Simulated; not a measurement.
**Run report: LaBi, band-structure calculation**

LaBi (Fm-3m, 2 atoms in the cell), computed with DFT, PBEsol, all-electron LAPW, scalar-relativistic, no spin polarisation.

The structure derives from an entry of the Crystallography Open Database. It belongs to a series of runs on one base structure; here: functional pbesol. Figures and captions count atoms from 1; the log counts them from 0 in places.

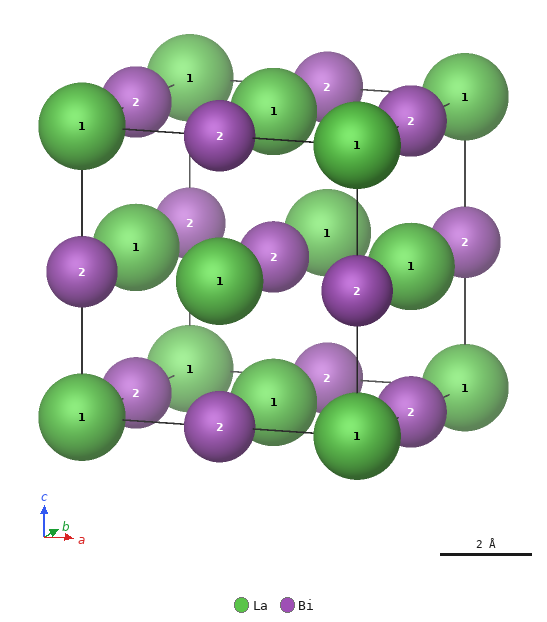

Fig. 1: The structure (spheres-only view of the cell 4 times as large as that of the calculation, set on its symmetry axes, seen slightly off an axis; atoms are numbered from 1 in the order of the input).

### The input
```yaml
crystal:
  lattice:
    - [0.0, 3.2825, 3.2825]
    - [3.2825, 0.0, 3.2825]
    - [3.2825, 3.2825, 0.0]
  atoms:
    - { symbol: La, position: [0.0, 0.0, 0.0] }
    - { symbol: Bi, position: [0.5, 0.5, 0.5] }
kpoints:
  mp_grid: { grid: [9, 9, 9] }
  band_path:
    path:
      - [0.0, 0.0, 0.0]
      - [0.5, 0.0, 0.5]
      - [0.625, 0.25, 0.625]
      - [0.375, 0.375, 0.75]
      - [0.0, 0.0, 0.0]
      - [0.5, 0.5, 0.5]
      - [0.5, 0.25, 0.75]
      - [0.5, 0.0, 0.5]
    npoints: 5
scf:
  occupations: { method: fermi_dirac, width: 0.03 }
hamiltonian:
  xc: pbesol
  pseudopotentials: { kind: all_electron, lapw: { basis_error: 0.00025 } }
output:
  forces: true
  stress: true
  eigenvalues: true
```

Run on 1 thread of an Arm (aarch64) CPU, shared host.

### Log
```
LAPW: plane waves up to 7.077 Å⁻¹, error target 2.5e-4 eV per atom; small_component_spin mean_spin; La in spheres of 1.582 Å, 29 of its electrons in bands, Dirac shells []; Bi in spheres of 1.701 Å, 37 of its electrons in bands, Dirac shells [] (how accurate: hamiltonian.pseudopotentials.lapw.basis_error, Limitations)
Engine: dft, aarch64-unknown-linux-gnu
Pseudopotentials: kind: all_electron
Pseudopotential: La, LAPW, valence charge 29, lapw/all_electron/scalar/gaussian/La, Koelling and Harmon's equation, gaussian nucleus
Pseudopotential: Bi, LAPW, valence charge 37, lapw/all_electron/scalar/gaussian/Bi, Koelling and Harmon's equation, gaussian nucleus
Functional definition: PBEsol
  exchange = pbesol_x
  correlation = pbesol_c
Crystal: 2 atoms, lattice volume = 70.737 Å³
Basis set: ecut = 190.81239219785525 eV, 411 PW (Γ), exchange–correlation at level 2
Bands: 40, of which v1, the nominal top of the filled ones, is band 33 counted from 1 (32 counted from 0)
Symmetry: 48 space group operations
Space group: Fm-3m (ITA 225), of the structure as read, at distance tolerance 4.1e-5 Å
k-points: 35 of 729
Non-local potential: La, projectors of the file, none
Non-local potential: Bi, projectors of the file, none
Initial density: superposition of atomic densities (chi_scale 0.1, normalization cell, long waves kept (reshape's long-wave potential 0.00 eV rms))
Initial wavefunctions: plane waves of lowest kinetic energy (no species holds an atomic orbital)
Functional: x = pbesol(κ = 0.804, μ = 0.12345679012345678), c = pbesol(β = 0.046)
iter 1 solved again at ethr=3.23e-4 eV; its pass at ethr=1.00e-1 eV (dr2=2.13e-1 eV) is discarded
SCF iter   1: F=—  HF=-816573.035626 eV  |F-HF|=—  |Δ(HF+E_count)|=         —  Δρ=1.26e-2  dr2=2.13e-1  ethr=3.23e-4  ⟨swp⟩=2.2  Hψ=8560  notcnv=0
preconditioner: auto → none  [insulator: Δε(μ)=0.103 eV  Ē_g=16.092 eV  σ=0.030 eV  W_gap=0.64  n_scr=14 (ndim 8)  ℏωp=21.6 eV  f_vac=0.012  D(μ)=0.27/eV (n_scr^D=0)  ε∞_Penn≈2.8]
SCF iter   2: F=—  HF=-816572.997280 eV  |F-HF|=—  |Δ(HF+E_count)|=   3.83e-2  Δρ=5.08e-3  dr2=2.81e-2  ethr=3.22e-4  ⟨swp⟩=2.0  Hψ=4481  notcnv=0
iter 3 solved again at ethr=2.79e-6 eV; its pass at ethr=4.26e-5 eV (dr2=1.84e-3 eV) is discarded
SCF iter   3: F=—  HF=-816572.997599 eV  |F-HF|=—  |Δ(HF+E_count)|=   3.19e-4  Δρ=1.13e-3  dr2=1.84e-3  ethr=2.79e-6  ⟨swp⟩=2.0  Hψ=7450  notcnv=0
SCF iter   4: F=—  HF=-816572.997595 eV  |F-HF|=—  |Δ(HF+E_count)|=         —  Δρ=2.65e-4  dr2=8.87e-5  ethr=2.79e-6  ⟨swp⟩=2.0  Hψ=4413  notcnv=0
the basis was enlarged: its passes take 331.4 KiB over the memory plan, 1 of 1 planned eigensolver slots
SCF iter   5: F=—  HF=-816572.997505 eV  |F-HF|=—  |Δ(HF+E_count)|=   8.95e-5  Δρ=6.85e-5  dr2=4.06e-6  ethr=1.34e-7  ⟨swp⟩=2.9  Hψ=4475  notcnv=0
SCF iter   6: F=—  HF=-816572.997508 eV  |F-HF|=—  |Δ(HF+E_count)|=   3.18e-6  Δρ=1.63e-5  dr2=1.50e-7  ethr=6.14e-9  ⟨swp⟩=2.2  Hψ=4421  notcnv=0
SCF iter   7: F=-816572.997508 eV  HF=-816572.997508 eV  |F-HF|=2.06e-8  |Δ(HF+E_count)|=   2.73e-7  Δρ=5.27e-6  dr2=2.04e-8  ethr=2.27e-10  ⟨swp⟩=3.0  Hψ=4520  notcnv=0
SCF 1 converged in 7 iterations: F = -816572.997508 eV  dr2 = 2.04e-8
NSCF: frozen V_eff on 36 k-points
SCF converged after 7 iterations
Free energy (F): -816572.997508 eV
Harris-Foulkes:  -816572.997508 eV  (|F-HF|=2.06e-8)
Internal energy: -816572.996401 eV  (E = F + TS)
E sigma→0 (E₀):  -816572.996955 eV
Entropy (-TS):   -0.001107 eV (-0.554 meV/atom)
Fermi energy:    13.512885 eV
--- Per-component energies (eV) ---
  E_band       = -5066.007563
  E_kinetic    = 924503.669209
  E_xc         = -16111.323111
  E_electrostatic = -1724965.342500  (all electrons and nuclei)
  E_smearing   = -0.001107  (= −TS)
  E_closure    = 0.000000  (closes the sum)
  E_atoms      = -816561.274267  (free atoms, spherical and without spin; not in F)
  Σ components = -816572.997508   (vs F -816572.997508, Δ=0.00e0)
  Basis errors (estimates in eV, not in F): energy 9.6e-5 per atom: plane waves 8.9e-5 (4.7e-5 summed), levels above the bands 3.7e-33, relativity 6.5e-9, radial functions 7.5e-6, core shells 1.1e-9; eigenvalues (radial functions only) 2.9e-7; not estimated: angular momenta, meshes, grids; target (lapw.basis_error) 2.5e-4; muffin-tin radii La 1.582 Å, Bi 1.701 Å
--- Forces (eV/Å), atoms counted from 1 ---
  atom   1  La    -0.00000000     0.00000000     0.00000000
  atom   2  Bi     0.00000000     0.00000000    -0.00000000
  max |Σ_I F_I| component: 3.62e-31 eV/Å
--- Stress (GPa, compression-positive) ---
       -0.170134      -0.000000       0.000000
       -0.000000      -0.170134       0.000000
        0.000000       0.000000      -0.170134
  P = ⅓ Tr σ = -0.1701 GPa (-1.701 kbar)
--- Band table (eV; the first three rows and the last of 35) ---
  k-point 0: bands = ["-245.6131", "-179.3000", "-179.3000", "-179.3000", "-138.4729", "-133.6170", "-133.6170", "-133.6170", "-133.6158", "-133.6158", "-133.6158", "-133.6143", "-83.4556", "-83.4556", "-83.4556", "-83.4328", "-83.4328", "-76.6709", "-76.6709", "-76.6709", "-19.1431", "-8.1211", "-8.1211", "-8.0681", "-8.0681", "-8.0681", "-2.7619", "-2.7619", "-2.7619", "3.0458", "13.7826", "13.7826", "13.7826", "14.7416", "14.7416", "14.7416", "15.2813", "15.5499", "15.5499", "15.6538"]
  k-point 1: bands = ["-245.6131", "-179.3000", "-179.3000", "-179.3000", "-138.4729", "-133.6170", "-133.6170", "-133.6170", "-133.6158", "-133.6158", "-133.6158", "-133.6143", "-83.4556", "-83.4556", "-83.4556", "-83.4328", "-83.4328", "-76.6709", "-76.6709", "-76.6709", "-19.1411", "-8.1233", "-8.1233", "-8.0681", "-8.0674", "-8.0674", "-2.8066", "-2.7576", "-2.7576", "3.1616", "13.0071", "13.3755", "13.3755", "14.7538", "14.8743", "14.8743", "15.4072", "15.5591", "15.5591", "15.6551"]
  k-point 2: bands = ["-245.6131", "-179.3000", "-179.3000", "-179.3000", "-138.4729", "-133.6170", "-133.6170", "-133.6170", "-133.6158", "-133.6158", "-133.6158", "-133.6143", "-83.4556", "-83.4556", "-83.4556", "-83.4328", "-83.4328", "-76.6709", "-76.6709", "-76.6709", "-19.1362", "-8.1289", "-8.1289", "-8.0680", "-8.0656", "-8.0656", "-2.9147", "-2.7465", "-2.7465", "3.4622", "11.8129", "12.7119", "12.7119", "14.7798", "15.1331", "15.1331", "15.5438", "15.5714", "15.5714", "15.6585"]
  k-point 34: bands = ["-245.6131", "-179.3000", "-179.3000", "-179.3000", "-138.4729", "-133.6170", "-133.6170", "-133.6170", "-133.6158", "-133.6158", "-133.6158", "-133.6143", "-83.4556", "-83.4556", "-83.4556", "-83.4328", "-83.4328", "-76.6709", "-76.6709", "-76.6709", "-19.1235", "-8.1310", "-8.1119", "-8.0661", "-8.0634", "-8.0568", "-2.9450", "-2.9013", "-2.8309", "3.7342", "11.5724", "12.1097", "12.1364", "14.9912", "15.2251", "15.4898", "15.4913", "15.5688", "15.6164", "15.6459"]
```

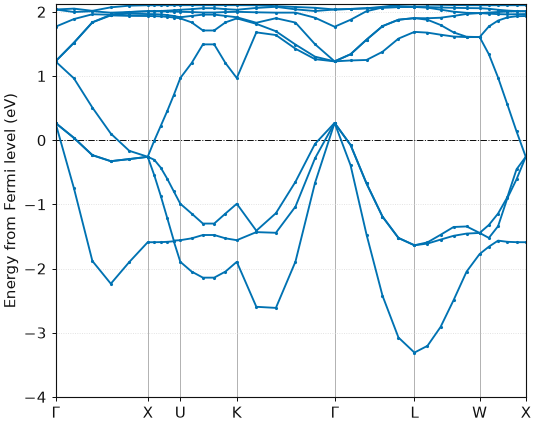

Fig. 2: Band structure along Γ–X–U–K–Γ–L–W–X, with energies from the Fermi level. Bands cross the Fermi level: a metal at this level of theory.

### Summary

```csv
quantity,value
outcome,converged
space group (tolerance 0.01 Å),Fm-3m (225)
electrons in bands (core shells apart),66
free energy,−816572.9975 eV
Fermi energy,13.513 eV
pressure,−0.17 GPa
electronic character,metal
largest force (length of the vector),under 0.001 eV/Å
wall time,21 s
peak memory,0.37 GiB
```

### Notes

Spin–orbit coupling is left out, which matters for Bi.
